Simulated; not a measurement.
# The substitutional impurity Na_Sr in SrO (Fm-3m) at charge −1, part 2 of 2

How does the lattice of SrO (Fm-3m) respond to Na_Sr at charge −1, and which states lie at the filling edge? The model is a cell of 54 host atoms with 1 Sr taken out and 1 Na put in.

Plane-wave PAW DFT, r2SCAN; relaxation and single points of a defect supercell at fixed charge in a uniform background.

So far: Starting point; Relaxing the atoms, r2SCAN.

### 3. Single point on the relaxed structure

Level of this step: plane-wave PAW DFT, r2SCAN; single point of a charged defect supercell on the structure relaxed with r2SCAN; PAW set soft_1.

Defect states can disperse in a cell of this size, so the energy is taken again at a 2×2×2 shifted mesh, on the relaxed structure. This run also reports how far each state near the gap is spread.

The sampling is now a 2×2×2 shifted mesh.

Input file qm1.point/input.yaml:

```yaml
crystal:
  checkpoint: "../qm1.relax.run"
  host: checkpoint
total_charge: -1
basis:
  ecutwfc: 500
  xc_grid: 2
hamiltonian:
  xc: r2scan
  pseudopotentials: { kind: paw, paw: { folder: soft_1 } }
kpoints:
  mp_grid: { grid: [2, 2, 2], shift: [0.5, 0.5, 0.5] }
scf:
  occupations: { method: fermi_dirac, width: 0.01 }
  max_iter: 60
output:
  forces: true
  eigenvalues: true
  charged_corrections:
    epsilon: 3.86
    static_epsilon: 21.43
    defect_position: [0.5, 0.5, 0.5]
  eigenstates: { localisation: true }
  populations: true
  band_densities: [{ bands: [v1, v1] }, { bands: [c1, c1] }]
  write_density: true
  write_potential: true
  volumetric_format: npy
  elf: true
checkpoint:
  read: "../qm1.relax.run"
  write: "../qm1.point.run"
  compress: false
  write_wavefunctions: false
  write_every: 100000
```

On the command line:

```console
$ dft run input.yaml --threads 4 --pin off --max-ram 15073MiB --backend cpu --events-out ev --progress --plain --runs-dir out
```

Numbers of over 12 decimals in the logs are rounded to 6 here.

What it wrote:

```text
[...]
crystal.checkpoint: the structure is that of <dir>, a `relax` run, at its step 5: its result, under r2scan at a charge of -1 e; 54 atoms read, 0 with a starting moment; crystal.structure_sha256 for this input is
[...]
Crystal: 54 atoms, lattice volume = 927.516 Å³
Basis set: ecut = 500 eV, 23505 PW (Γ), exchange–correlation on 160×160×160 points (8 copies of the dense FFT grid, shifted against one another)
Bands: 270, of which v1, the nominal top of the filled ones, is band 216 counted from 1 (215 counted from 0)
Symmetry: 1 space group operations
[...]
k-points: 4 of 8 (time reversal used)
[...]
SCF iter   1: F=—  HF=-109352.790511 eV  |F-HF|=—  |Δ(HF+E_count)|=         —  Δρ=5.57e-4  dr2=3.02e-3  dr2_τ=1.60e-4  ethr=2.34e-7  ⟨swp⟩=10.2  Hψ=10585  notcnv=0  defer=31
eigensolver tolerance schedule calibrated: the retry pair's looser diagonalisation under-reported the residual by θ = 0.66 (0.16/decade); [...]
[...]
SCF iter   2: F=—  HF=-109352.789890 eV  |F-HF|=—  |Δ(HF+E_count)|=   6.21e-4  Δρ=2.74e-4  dr2=3.16e-4  dr2_τ=1.23e-4  ethr=2.34e-7  ⟨swp⟩=2.0  Hψ=1988  notcnv=0  defer=41
[...]
SCF iter   6: F=-109352.791545 eV  HF=-109352.791545 eV  |F-HF|=7.17e-8  |Δ(HF+E_count)|=   3.32e-9  Δρ=3.43e-6  dr2=9.08e-8  dr2_τ=1.17e-8  ethr=8.90e-12  ⟨swp⟩=24.2  Hψ=10595  notcnv=0
SCF 1 converged in 6 iterations: F = -109352.791545 eV  dr2 = 9.08e-8
[...]
SCF converged after 6 iterations
Free energy (F): -109352.791545 eV
[...]
Internal energy: -109352.791545 eV  (E = F + TS)
E sigma→0 (E₀):  -109352.791545 eV
Fermi energy:    9.313428 eV
[...]
--- Forces (eV/Å), atoms counted from 1 ---
  atom   1  Sr     0.00201671    -0.00242917     0.00013064
  atom   2  O     -0.00103853     0.00233111    -0.00003899
  [... 24 atoms left out ...]
  atom  27  Na     0.00225084    -0.00322897     0.00201564
  [... 1 atom left out ...]
  atom  29  Sr     0.00123380     0.00319085     0.00145399
  atom  30  O      0.00031232     0.00309590    -0.00526948
  [... 2 atoms left out ...]
  atom  33  Sr     0.00516301    -0.00036093     0.00428366
  atom  34  O      0.00144885    -0.00444694     0.00196021
  [... 1 atom left out ...]
  atom  36  O      0.00441576     0.00122881    -0.00055713
  [... 8 atoms left out ...]
  atom  45  Sr     0.00134589     0.00021326     0.00350304
  atom  46  O     -0.00265091     0.00097991    -0.00045793
  [... 1 atom left out ...]
  atom  48  O     -0.00107412     0.00602764     0.00213306
  [... 3 atoms left out ...]
  atom  52  O     -0.00217323     0.00213895     0.00443347
  [... 2 atoms left out ...]
  max |Σ_I F_I| component: 9.46e-3 eV/Å
--- Charged-cell corrections in eV (Makov–Payne, q = -1.000 e, ε = 3.860 of the electrons, 21.430 with the ions) ---
[...]
E_corr1          = +0.552417  (monopole, q²α_M/2εL)
  F Makov-Payne    = n/a  (the rows are of the electrons' constant alone; dft place-levels tells what screens the charge)
[...]
--- Band table (eV) ---
[...]
[... further k-points left out ...]
--- Löwdin populations: 54 sites ---
  site symbol       q [e]
     0     Sr      8.3342
     1      O      7.3832
  [... 24 atoms left out ...]
    26     Na      8.3661
  [... 1 atom left out ...]
    28     Sr      8.3297
    29      O      7.3721
  [... 2 atoms left out ...]
    32     Sr      8.3297
    33      O      7.3721
  [... 1 atom left out ...]
    35      O      7.3721
  [... 8 atoms left out ...]
    44     Sr      8.3297
    45      O      7.3721
  [... 1 atom left out ...]
    47      O      7.3721
  [... 3 atoms left out ...]
    51      O      7.3721
  [... 2 atoms left out ...]
  spilling = 0.018022 (of n_electrons = 432.000000)
--- Band densities, each state counted as filled ---
  window                                       electrons  max residual (eV)  cut levels
  bands: [v1, v1]                               2.000000             3.2e-9           1
  bands: [c1, c1]                               2.000000             1.9e-4           0
```

Elapsed: 1.9 min, on 4 threads of Arm Neoverse V2, shared host; peak memory 5.7 GiB.

Reading the cycles: dr2 is the Hartree energy of the density residual (eV), the measure of convergence; HF is the Harris–Foulkes estimate of the energy, which meets the free energy F at convergence.

Under r2SCAN at a 2×2×2 shifted mesh the largest force component on this structure is 0.01 eV/Å.

From eigenstates.tsv, first k-point; energies on the run's zero. The participation number counts the atoms that a state is spread over, of 54; bands count from 0.

| spin | band | energy (eV) | occupation | participation | largest share on | share |
| --- | --- | --- | --- | --- | --- | --- |
| both | 210 | 7.111 | 2.00 | 20.6 | O2 | 0.08 |
| both | 211 | 7.115 | 2.00 | 26.5 | O12 | 0.07 |
| both | 212 | 7.115 | 2.00 | 26.4 | O24 | 0.06 |
| both | 213 | 7.141 | 2.00 | 20.8 | O30 | 0.06 |
| both | 214 | 7.245 | 2.00 | 15.6 | O2 | 0.13 |
| both | 215 | 7.245 | 2.00 | 15.6 | O2 | 0.13 |
| both | 216 | 11.617 | 0.00 | 47.2 | Sr53 | 0.03 |
| both | 217 | 11.625 | 0.00 | 47.2 | Sr35 | 0.03 |
| both | 218 | 11.625 | 0.00 | 47.2 | Sr23 | 0.03 |
| both | 219 | 12.106 | 0.00 | 52.8 | Na27 | 0.04 |
| both | 220 | 12.134 | 0.00 | 47.7 | Sr13 | 0.03 |

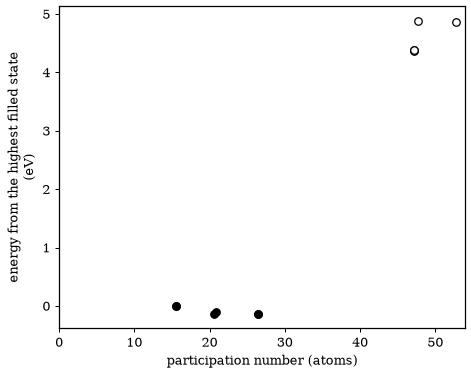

States next to the filling edge at the first k-point: energy against spread. Filled marks are occupied, open marks empty.

Under r2SCAN at the first k-point of a 2×2×2 shifted mesh, the highest filled state is spread over 16 of 54 atoms, and the lowest empty one, 4.37 eV above it, is spread over 47 of 54 atoms.

Valence electrons by atom (Löwdin), nearest atoms first, with the excess over far atoms of the same element, which can also hold differences between inequivalent host sites (the log counts sites from 0):

| atom | distance from the centre (Å) | electrons | excess |
| --- | --- | --- | --- |
| Na27 | 0.01 | 8.366 | - |
| O48 | 2.66 | 7.372 | -0.007 |
| O52 | 2.66 | 7.372 | -0.007 |
| O36 | 2.66 | 7.372 | -0.007 |
| O34 | 2.66 | 7.372 | -0.007 |
| O30 | 2.66 | 7.372 | -0.007 |
| O46 | 2.66 | 7.372 | -0.007 |
| Sr33 | 3.60 | 8.330 | -0.005 |

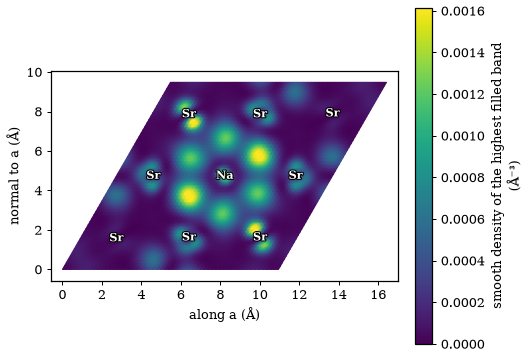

Smooth density of the highest filled band in the ac plane at fractional y = 0.500, through the centre, with atoms of Sr and Na within 0.45 Å of it.

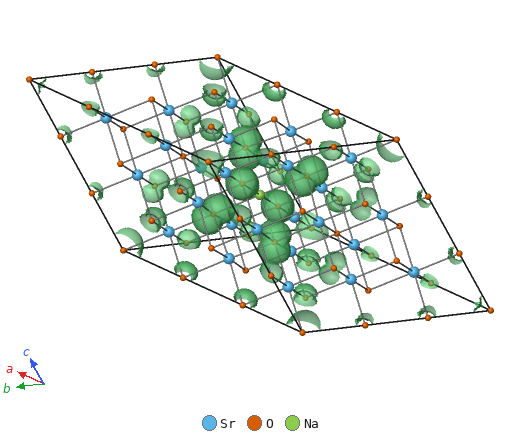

Surface of smooth density of the highest filled band = 0.009 Å⁻³, which holds about 70 % of the integral of its size. Bonds to atoms that aren't drawn are left out.

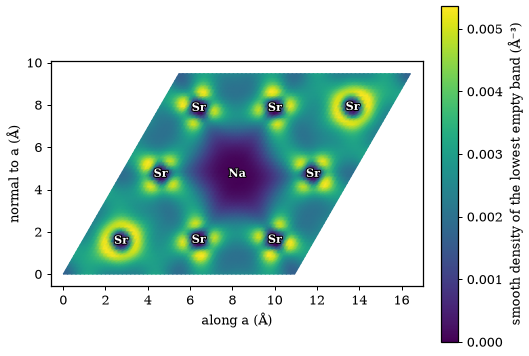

Smooth density of the lowest empty band in the ac plane at fractional y = 0.500, through the centre, with atoms of Sr and Na within 0.45 Å of it.

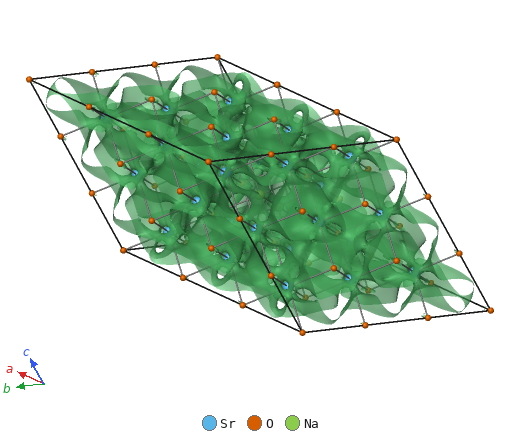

Surface of smooth density of the lowest empty band = 0.0023 Å⁻³, which holds about 70 % of the integral of its size. Bonds to atoms that aren't drawn are left out.

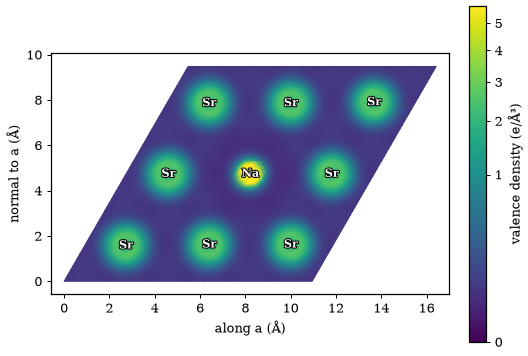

Valence density in the ac plane at fractional y = 0.500, through the centre, with atoms of Sr and Na within 0.45 Å of it. It is the smooth field of the valence electrons, not physical close to the nuclei. The colour scale is stretched toward low values.

From the caveats of place-levels on the r2SCAN run of this state at a 2×2×2 shifted mesh, each cut to its opening words:

- charge −1: it parts from the run at its places by a charge that spreads by about 4.3 Å along one vector (1.5 Å or more is wide), by its potential at epsilon 3.86, taken [...]
- charge −1: its alignment with the host at atomic sites is doubtful: the cell is too small to show whether the defect's potential has decayed: take a larger one

### 4. Outcome

```yaml
charge: −1
total_moment: none, the run has no spin polarisation
energy_gained_in_the_first_finished_relaxation_of_this_state_as_set_up: 0.84 eV, from the randomly displaced start
largest_displacement_from_the_ideal_sites: 0.08 Å
neighbours_of_na27: O 2.65, O 2.66, O 2.66, O 2.66, O 2.66, O 2.66 Å
move_of_na27_off_its_site: 0.00 Å
highest_filled_state_at_the_first_k_point: spread over 16 of 54 atoms
lowest_empty_state_at_the_first_k_point: 4.37 eV above it, spread over 47 of 54 atoms
```

**Reading.** At charge −1 the cell relaxes by 0.84 eV from its start (a figure that depends in part on that start) in its first finished relaxation; after the last one (r2SCAN) atoms stand up to 0.08 Å from the ideal sites; at the first k-point the highest filled state is spread over 16 of 54 atoms and the lowest empty one lies 4.37 eV above it. place-levels (r2SCAN) holds charge −1 at 0 μB, and puts (0/−1) at 0.05 eV above the valence top, with a gap of 3.80 eV. The energy fell by 0.837 eV from the randomly displaced start; against the sites as typed, O36 ends farthest off, by 0.08 Å, once the mean shift is taken out. Against a neutral run at the same places, place-levels reads the difference in charge as wide (4.28 Å where it is widest against the cell, wide from 1.55 Å); the carrier so read can be that of either run. Limits: r2SCAN makes the gap too small and tends to spread out bound carriers.

[Logs are printed without paths, hosts, clocks, repeated set-up lines and the standing remarks that a program may print on its own settings, such as how far it seeks lower states.]

[Hosts, paths, dates, database ids (printed as entryN), source tags and the programs' standing remarks are cut or masked in the printed files.]

[A defect's name tells the site on which it was built; relaxed atoms can leave that site.]

[For some hosts the program warned that the k-mesh of the response run may be too coarse for force constants and the static dielectric constant; such warnings are not shown here.]
